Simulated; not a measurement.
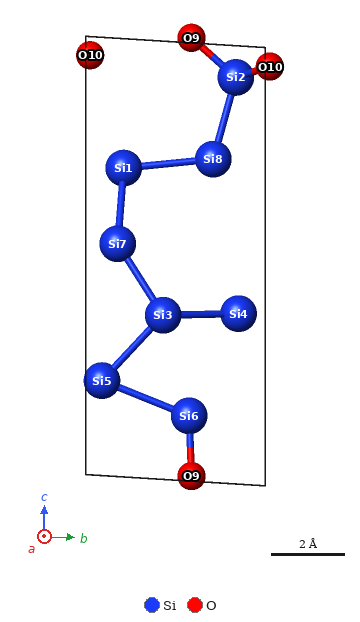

**Figure 1.** The starting structure (ball-and-stick view of the cell of the calculation, along the a axis; atoms are numbered from 1 in the order of the input). An atom can appear more than once, as a periodic image. Near neighbours in the periodic cell (some may lie outside the picture): Si has 6 Si at 2.36 to 2.66 Å; Si has 3 O at 1.65 to 1.66 Å and 3 Si at 2.35 to 2.66 Å; Si has 1 O at 1.67 Å and 4 Si at 2.60 to 2.66 Å; Si has 5 Si at 2.35 to 2.66 Å; O has 2 Si at 1.65 to 1.67 Å.

**Run report: Si₄O, geometry relaxation (part 1 of 2)**

System: Si₄O (P1, 10 atoms in the cell).
Method: DFT PBE, scalar-relativistic, plane waves, PAW, no spin polarisation.

The structure was made by a generator, so it may or may not be a known phase. Figures and captions count atoms from 1; the log counts them from 0 in places.

### Input
```yaml
crystal:
  lattice:
    - [2.6546109048, 0.0529688546, 0.0131503321]
    - [-0.4840950732, 4.9731418637, 0.1144785871]
    - [-1.2673476458, -1.068092581, 12.0826000974]
  atoms:
    - { symbol: Si, position: [0.2173674009, 0.2116284216, 0.7047843278] }
    - { symbol: Si, position: [0.3447701449, 0.8360065453, 0.9276724501] }
    - { symbol: Si, position: [0.7073538899, 0.4315812688, 0.3746348566] }
    - { symbol: Si, position: [0.332248413, 0.851118877, 0.3890753865] }
    - { symbol: Si, position: [0.3921692022, 0.0907094925, 0.2167138636] }
    - { symbol: Si, position: [0.3944726751, 0.5760570134, 0.1489075942] }
    - { symbol: Si, position: [0.6487484836, 0.1784167447, 0.5311758002] }
    - { symbol: Si, position: [0.2283416308, 0.7104075199, 0.737966954] }
    - { symbol: O, position: [0.3490163393, 0.5890530746, 0.0116718871] }
    - { symbol: O, position: [0.8855118206, 0.0250210422, 0.9573968798] }
basis:
  ecutwfc: 420
kpoints:
  mp_grid: { grid: [6, 4, 2] }
hamiltonian:
  xc: pbe
scf:
  occupations: { method: gaussian, width: 0.1 }
  lower_state_search: "off"
output:
  forces: true
  stress: true
  eigenvalues: true
relax:
  adjacent_minimum: "off"
  f_tol: 0.04
  max_steps: 70
  cell: { stress_tol: 0.4 }
```

Command:
```bash
dft run input.yaml --threads 1 --pin off --max-ram 2560MiB --backend cpu --events-out ev --progress --plain --runs-dir out
```

### What the program printed
```
Engine: dft, x86_64-unknown-linux-gnu
Pseudopotentials: kind: paw
Pseudopotential: Si, paw, valence charge 4, recommended cutoff 420 eV (normal), Si.paw
Pseudopotential: O, paw, valence charge 6, recommended cutoff 420 eV (normal), O.paw
Functional definition: PBE
  parameter kappa = 0.804
  parameter beta = 0.06672455060314922
  exchange = pbe_x(kappa = kappa, mu = beta*pi^2/3)
  correlation = pbe_c(beta = beta)
Crystal: 10 atoms, lattice volume = 160.228 Å³
Basis set: ecut = 420 eV, 3155 PW (Γ), exchange–correlation on 36×72×180 points (8 copies of the dense FFT grid, shifted against one another)
Bands: 32, of which v1, the nominal top of the filled ones, is band 22 counted from 1 (21 counted from 0)
Symmetry: 1 space group operations
Space group: P1 (ITA 1), of the structure as read, at distance tolerance 5.4e-5 Å
k-points: 28 of 48 (time reversal used)
Non-local potential: Si, projectors of the file, l = 0: 2, l = 1: 2, l = 2: 2
Non-local potential: O, projectors of the file, l = 0: 2, l = 1: 2, l = 2: 1
PAW form: soft (Blöchl's): semilocal exchange-correlation on the pseudo side does not see the compensation charge
PAW one-centre angular grid: Si, 110 points (default); XC on 64 Gauss nodes
PAW one-centre angular grid: O, 110 points (default); XC on 64 Gauss nodes
Initial density: superposition of atomic densities (neutral atoms: chi_scale 0, normalization atom), corrected by the library's trained network
Initial wavefunctions: pseudopotential atomic-orbital guess
Functional: x = pbe(κ = 0.804, μ = 0.2195149727645171), c = pbe(β = 0.06672455060314922)
SCF iter   1: F=—  HF=-6220.149293 eV  |F-HF|=—  |Δ(HF+E_count)|=         —  Δρ=5.22e-3  dr2=3.12e-1  ethr=1.77e-3  ⟨swp⟩=8.4  Hψ=5263  notcnv=0  defer=14
preconditioner: auto → Kerker (q_TF=auto, 2.200 Å⁻¹)  [metal: Δε(μ)=0.060 eV  Ē_g=8.396 eV  σ=0.100 eV  W_gap=0.33  n_scr=22 (ndim 8)  ℏωp=18.6 eV  f_vac=0.002  D(μ)=2.50/eV (n_scr^D=14)]
SCF iter   2: F=—  HF=-6220.124988 eV  |F-HF|=—  |Δ(HF+E_count)|=   2.43e-2  Δρ=3.02e-3  dr2=1.08e-1  ethr=7.09e-4  ⟨swp⟩=1.0  Hψ=1120  notcnv=0  defer=16
SCF iter   3: F=—  HF=-6220.113322 eV  |F-HF|=—  |Δ(HF+E_count)|=   1.17e-2  Δρ=1.41e-3  dr2=4.77e-3  ethr=2.45e-4  ⟨swp⟩=1.8  Hψ=914  notcnv=0  defer=16
SCF iter   4: F=—  HF=-6220.112775 eV  |F-HF|=—  |Δ(HF+E_count)|=   5.47e-4  Δρ=4.51e-4  dr2=7.55e-4  ethr=1.08e-5  ⟨swp⟩=2.0  Hψ=1295  notcnv=0  defer=16
SCF iter   5: F=—  HF=-6220.112700 eV  |F-HF|=—  |Δ(HF+E_count)|=   7.45e-5  Δρ=1.59e-4  dr2=2.01e-4  ethr=1.72e-6  ⟨swp⟩=2.3  Hψ=1389  notcnv=0  defer=16
SCF iter   6: F=—  HF=-6220.112690 eV  |F-HF|=—  |Δ(HF+E_count)|=   1.01e-5  Δρ=1.47e-4  dr2=5.64e-5  ethr=4.57e-7  ⟨swp⟩=2.1  Hψ=1175  notcnv=0  defer=16
SCF iter   7: F=—  HF=-6220.112731 eV  |F-HF|=—  |Δ(HF+E_count)|=   4.06e-5  Δρ=6.25e-5  dr2=1.15e-5  ethr=1.28e-7  ⟨swp⟩=2.0  Hψ=1384  notcnv=0  defer=56
SCF iter   8: F=—  HF=-6220.112730 eV  |F-HF|=—  |Δ(HF+E_count)|=   8.21e-7  Δρ=1.55e-5  dr2=2.21e-6  ethr=2.62e-8  ⟨swp⟩=2.0  Hψ=1359  notcnv=0  defer=56
SCF iter   9: F=—  HF=-6220.112730 eV  |F-HF|=—  |Δ(HF+E_count)|=   1.80e-7  Δρ=4.40e-6  dr2=2.62e-7  ethr=5.02e-9  ⟨swp⟩=2.9  Hψ=1249  notcnv=0  defer=56
SCF iter  10: F=-6220.112730 eV  HF=-6220.112730 eV  |F-HF|=1.98e-8  |Δ(HF+E_count)|=   1.24e-8  Δρ=1.82e-6  dr2=3.53e-8  ethr=2.27e-10  ⟨swp⟩=11.0  Hψ=4052  notcnv=0
SCF 1 converged in 10 iterations: F = -6220.112730 eV  dr2 = 3.53e-8
  greatest PAW one-centre occupation: 0.871 electrons in one spin orbital (limit 2), on the O atom at site 9 (counted from 0), in its partial waves of l = 0
relax step   1: F+E_penalty+E_count = -6220.11272967 eV  Δ(F+E_penalty+E_count) = +0.000e0 eV  max|allowed force component| = 5.178e-2 eV/Å  Δτ_max = 0.0000 Å  P = +0.741 GPa  Ω = 160.228 Å³  (10 SCF iters, dr2 threshold 1.00e-7 eV, accepted)
Crystal: 10 atoms, lattice volume = 162.813 Å³
Basis set: ecut = 420 eV, 3213 PW (Γ), exchange–correlation on 36×72×180 points (8 copies of the dense FFT grid, shifted against one another)
Initial density: handed on by an earlier stage of this run
Initial wavefunctions: those handed on with the density
iter 1 solved again at ethr=1.72e-4 eV; its pass at ethr=3.10e-3 eV (dr2=7.58e-2 eV) is discarded
SCF iter   1: F=—  HF=-6220.125482 eV  |F-HF|=—  |Δ(HF+E_count)|=         —  Δρ=4.57e-3  dr2=7.97e-2  ethr=1.72e-4  ⟨swp⟩=1.5  Hψ=5018  notcnv=0
preconditioner: auto → Kerker (q_TF=auto, 2.194 Å⁻¹)  [metal: Δε(μ)=0.051 eV  Ē_g=8.361 eV  σ=0.100 eV  W_gap=0.28  n_scr=22 (ndim 8)  ℏωp=18.4 eV  f_vac=0.004  D(μ)=3.11/eV (n_scr^D=16)]
SCF iter   2: F=—  HF=-6220.122624 eV  |F-HF|=—  |Δ(HF+E_count)|=   2.86e-3  Δρ=2.59e-3  dr2=3.28e-2  ethr=1.72e-4  ⟨swp⟩=1.0  Hψ=896  notcnv=0
SCF iter   3: F=—  HF=-6220.120527 eV  |F-HF|=—  |Δ(HF+E_count)|=   2.10e-3  Δρ=7.59e-4  dr2=4.94e-3  ethr=7.46e-5  ⟨swp⟩=1.0  Hψ=896  notcnv=0
SCF iter   4: F=—  HF=-6220.120076 eV  |F-HF|=—  |Δ(HF+E_count)|=   4.51e-4  Δρ=4.85e-4  dr2=1.74e-3  ethr=1.12e-5  ⟨swp⟩=2.3  Hψ=1379  notcnv=0
SCF iter   5: F=—  HF=-6220.119778 eV  |F-HF|=—  |Δ(HF+E_count)|=   2.98e-4  Δρ=1.85e-4  dr2=2.59e-4  ethr=3.95e-6  ⟨swp⟩=2.6  Hψ=1511  notcnv=0
SCF iter   6: F=—  HF=-6220.119791 eV  |F-HF|=—  |Δ(HF+E_count)|=   1.30e-5  Δρ=5.68e-5  dr2=1.90e-5  ethr=5.89e-7  ⟨swp⟩=2.4  Hψ=1369  notcnv=0
SCF iter   7: F=—  HF=-6220.119794 eV  |F-HF|=—  |Δ(HF+E_count)|=   2.09e-6  Δρ=6.17e-5  dr2=6.53e-6  ethr=4.31e-8  ⟨swp⟩=2.2  Hψ=1408  notcnv=0
SCF iter   8: F=—  HF=-6220.119793 eV  |F-HF|=—  |Δ(HF+E_count)|=   8.52e-7  Δρ=1.79e-5  dr2=1.05e-6  ethr=1.48e-8  ⟨swp⟩=2.0  Hψ=1408  notcnv=0
SCF iter   9: F=-6220.119793 eV  HF=-6220.119793 eV  |F-HF|=4.05e-9  |Δ(HF+E_count)|=   9.61e-8  Δρ=4.17e-6  dr2=1.01e-7  ethr=2.27e-9  ⟨swp⟩=6.8  Hψ=3900  notcnv=0
SCF 2 converged in 9 iterations: F = -6220.119793 eV  dr2 = 1.01e-7
  greatest PAW one-centre occupation: 0.870 electrons in one spin orbital (limit 2), on the O atom at site 9 (counted from 0), in its partial waves of l = 0
relax step   2: F+E_penalty+E_count = -6220.11979282 eV  Δ(F+E_penalty+E_count) = -7.063e-3 eV  max|allowed force component| = 1.098e-1 eV/Å  Δτ_max = 0.0659 Å  P = +0.077 GPa  Ω = 162.813 Å³  energy of the carried Pulay correction = -2.548e-3 eV  (9 SCF iters, dr2 threshold 1.00e-6 eV, accepted)
Crystal: 10 atoms, lattice volume = 162.511 Å³
Basis set: ecut = 420 eV, 3209 PW (Γ), exchange–correlation on 36×72×180 points (8 copies of the dense FFT grid, shifted against one another)
iter 1 solved again at ethr=8.11e-6 eV; its pass at ethr=3.10e-3 eV (dr2=3.57e-3 eV) is discarded
SCF iter   1: F=—  HF=-6220.123608 eV  |F-HF|=—  |Δ(HF+E_count)|=         —  Δρ=1.80e-3  dr2=3.43e-3  ethr=8.11e-6  ⟨swp⟩=2.4  Hψ=4861  notcnv=0
preconditioner: auto → Kerker (q_TF=auto, 2.194 Å⁻¹)  [metal: Δε(μ)=0.046 eV  Ē_g=8.329 eV  σ=0.100 eV  W_gap=0.26  n_scr=22 (ndim 8)  ℏωp=18.4 eV  f_vac=0.003  D(μ)=2.93/eV (n_scr^D=16)]
SCF iter   2: F=—  HF=-6220.123565 eV  |F-HF|=—  |Δ(HF+E_count)|=   4.26e-5  Δρ=1.01e-3  dr2=1.36e-3  ethr=7.79e-6  ⟨swp⟩=1.0  Hψ=896  notcnv=0
SCF iter   3: F=—  HF=-6220.123551 eV  |F-HF|=—  |Δ(HF+E_count)|=   1.39e-5  Δρ=2.49e-4  dr2=1.61e-4  ethr=3.08e-6  ⟨swp⟩=1.9  Hψ=1413  notcnv=0
SCF iter   4: F=—  HF=-6220.123577 eV  |F-HF|=—  |Δ(HF+E_count)|=   2.60e-5  Δρ=9.20e-5  dr2=4.94e-5  ethr=3.65e-7  ⟨swp⟩=2.0  Hψ=1209  notcnv=0
SCF iter   5: F=—  HF=-6220.123575 eV  |F-HF|=—  |Δ(HF+E_count)|=   1.99e-6  Δρ=2.85e-5  dr2=7.23e-6  ethr=1.12e-7  ⟨swp⟩=2.0  Hψ=1392  notcnv=0
SCF iter   6: F=—  HF=-6220.123575 eV  |F-HF|=—  |Δ(HF+E_count)|=   3.07e-7  Δρ=2.12e-5  dr2=2.51e-6  ethr=1.64e-8  ⟨swp⟩=2.5  Hψ=1423  notcnv=0
SCF iter   7: F=-6220.123574 eV  HF=-6220.123575 eV  |F-HF|=4.11e-7  |Δ(HF+E_count)|=   2.19e-7  Δρ=1.49e-5  dr2=5.32e-7  ethr=1.71e-9  ⟨swp⟩=4.9  Hψ=4187  notcnv=0
SCF 3 converged in 7 iterations: F = -6220.123574 eV  dr2 = 5.32e-7
relax step   3: F+E_penalty+E_count = -6220.12357448 eV  Δ(F+E_penalty+E_count) = -3.782e-3 eV  max|allowed force component| = 4.765e-2 eV/Å  Δτ_max = 0.0256 Å  P = +0.019 GPa  Ω = 162.511 Å³  energy of the carried Pulay correction = -2.253e-3 eV  (7 SCF iters, dr2 threshold 7.53e-7 eV, accepted)
Crystal: 10 atoms, lattice volume = 162.557 Å³
iter 1 solved again at ethr=2.37e-6 eV; its pass at ethr=3.10e-3 eV (dr2=1.04e-3 eV) is discarded
SCF iter   1: F=—  HF=-6220.124337 eV  |F-HF|=—  |Δ(HF+E_count)|=         —  Δρ=6.44e-4  dr2=1.06e-3  ethr=2.37e-6  ⟨swp⟩=2.4  Hψ=4540  notcnv=0
preconditioner: auto → Kerker (q_TF=auto, 2.194 Å⁻¹)  [metal: Δε(μ)=0.061 eV  Ē_g=8.332 eV  σ=0.100 eV  W_gap=0.33  n_scr=22 (ndim 8)  ℏωp=18.4 eV  f_vac=0.003  D(μ)=2.97/eV (n_scr^D=16)]
SCF iter   2: F=—  HF=-6220.124292 eV  |F-HF|=—  |Δ(HF+E_count)|=   4.50e-5  Δρ=3.61e-4  dr2=3.29e-4  ethr=2.37e-6  ⟨swp⟩=1.0  Hψ=896  notcnv=0
SCF iter   3: F=—  HF=-6220.124279 eV  |F-HF|=—  |Δ(HF+E_count)|=   1.30e-5  Δρ=1.27e-4  dr2=3.68e-5  ethr=7.48e-7  ⟨swp⟩=1.1  Hψ=986  notcnv=0
SCF iter   4: F=—  HF=-6220.124318 eV  |F-HF|=—  |Δ(HF+E_count)|=   3.90e-5  Δρ=3.24e-5  dr2=5.81e-6  ethr=8.37e-8  ⟨swp⟩=2.0  Hψ=1398  notcnv=0
SCF iter   5: F=—  HF=-6220.124318 eV  |F-HF|=—  |Δ(HF+E_count)|=   3.97e-7  Δρ=1.27e-5  dr2=1.53e-6  ethr=1.32e-8  ⟨swp⟩=1.9  Hψ=1292  notcnv=0
SCF iter   6: F=—  HF=-6220.124318 eV  |F-HF|=—  |Δ(HF+E_count)|=   6.64e-8  Δρ=8.21e-6  dr2=4.56e-7  ethr=3.48e-9  ⟨swp⟩=2.1  Hψ=1512  notcnv=0
SCF iter   7: F=-6220.124318 eV  HF=-6220.124318 eV  |F-HF|=8.35e-8  |Δ(HF+E_count)|=   2.82e-8  Δρ=7.29e-6  dr2=1.11e-7  ethr=3.22e-10  ⟨swp⟩=6.5  Hψ=3652  notcnv=0
SCF 4 converged in 7 iterations: F = -6220.124318 eV  dr2 = 1.11e-7
relax step   4: F+E_penalty+E_count = -6220.12431770 eV  Δ(F+E_penalty+E_count) = -7.432e-4 eV  max|allowed force component| = 3.360e-2 eV/Å  Δτ_max = 0.0081 Å  P = -0.041 GPa  Ω = 162.557 Å³  energy of the carried Pulay correction = -2.298e-3 eV  (7 SCF iters, dr2 threshold 1.42e-7 eV, accepted)
Initial wavefunctions: pseudopotential atomic-orbital guess (no wavefunctions were taken with the density)
iter 1 solved again at ethr=1.54e-6 eV; its pass at ethr=3.10e-3 eV (dr2=6.76e-4 eV) is discarded
SCF iter   1: F=—  HF=-6220.126918 eV  |F-HF|=—  |Δ(HF+E_count)|=         —  Δρ=9.88e-5  dr2=1.67e-6  ethr=1.54e-6  ⟨swp⟩=3.1  Hψ=7322  notcnv=0
eigensolver tolerance schedule: the retry pair's looser diagonalisation over-reported the residual by 404.83 of it (diagonalisation noise at 0.25 of the residual, at the tolerance the schedule requests for it); recorded, not acted on — ethr = c·dr2/N_el stays at c = 1.0e-1
preconditioner: auto → Kerker (q_TF=auto, 2.194 Å⁻¹)  [metal: Δε(μ)=0.056 eV  Ē_g=8.330 eV  σ=0.100 eV  W_gap=0.31  n_scr=22 (ndim 8)  ℏωp=18.4 eV  f_vac=0.003  D(μ)=2.97/eV (n_scr^D=16)]
SCF iter   2: F=—  HF=-6220.127017 eV  |F-HF|=—  |Δ(HF+E_count)|=   9.87e-5  Δρ=4.98e-5  dr2=4.24e-7  ethr=3.79e-9  ⟨swp⟩=2.9  Hψ=1688  notcnv=0
SCF iter   3: F=—  HF=-6220.127036 eV  |F-HF|=—  |Δ(HF+E_count)|=   1.93e-5  Δρ=8.31e-6  dr2=4.56e-8  ethr=9.64e-10  ⟨swp⟩=2.0  Hψ=1372  notcnv=0
SCF iter   4: F=—  HF=-6220.127036 eV  |F-HF|=—  |Δ(HF+E_count)|=   3.50e-7  Δρ=1.26e-6  dr2=1.50e-8  ethr=1.04e-10  ⟨swp⟩=2.2  Hψ=1372  notcnv=0
SCF iter   5: F=—  HF=-6220.127036 eV  |F-HF|=—  |Δ(HF+E_count)|=   2.50e-9  Δρ=1.24e-6  dr2=7.62e-9  ethr=1.45e-11  ⟨swp⟩=6.2  Hψ=3535  notcnv=0
SCF iter   6: F=-6220.127036 eV  HF=-6220.127036 eV  |F-HF|=1.14e-10  |Δ(HF+E_count)|=   1.60e-9  Δρ=6.18e-7  dr2=6.81e-10  ethr=1.45e-11  ⟨swp⟩=4.0  Hψ=2783  notcnv=0
SCF 5 converged in 6 iterations: F = -6220.127036 eV  dr2 = 6.81e-10
relax step   5: F+E_penalty+E_count = -6220.12703624 eV  Δ(F+E_penalty+E_count) = -2.719e-3 eV  max|allowed force component| = 3.367e-2 eV/Å  Δτ_max = 0.0000 Å  P = -0.011 GPa  Ω = 162.557 Å³  stress off target by 1.25e-1 GPa  SCF on the basis re-selected at this cell (its energy is not comparable with the rows above)  (6 SCF iters)
```

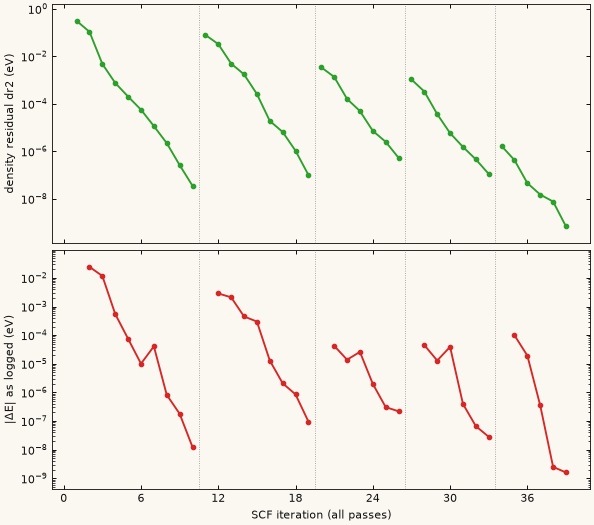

**Figure 2.** Convergence of the self-consistent field: density residual dr2 and size of the energy change against the SCF iteration. The dotted lines part the SCF passes of the relaxation: geometry steps, rejected trials and re-solves on a re-selected basis. The 5 passes take 6 to 10 iterations each, 39 in all.

The PBE cell relaxation behind this (10 atoms in its input) took 1.9 min of wall time on one thread of Intel Xeon at 2.5 GHz (Skylake/Cascade Lake), with a peak memory of 0.44 GiB. The host was shared with other jobs. The program was a development build.
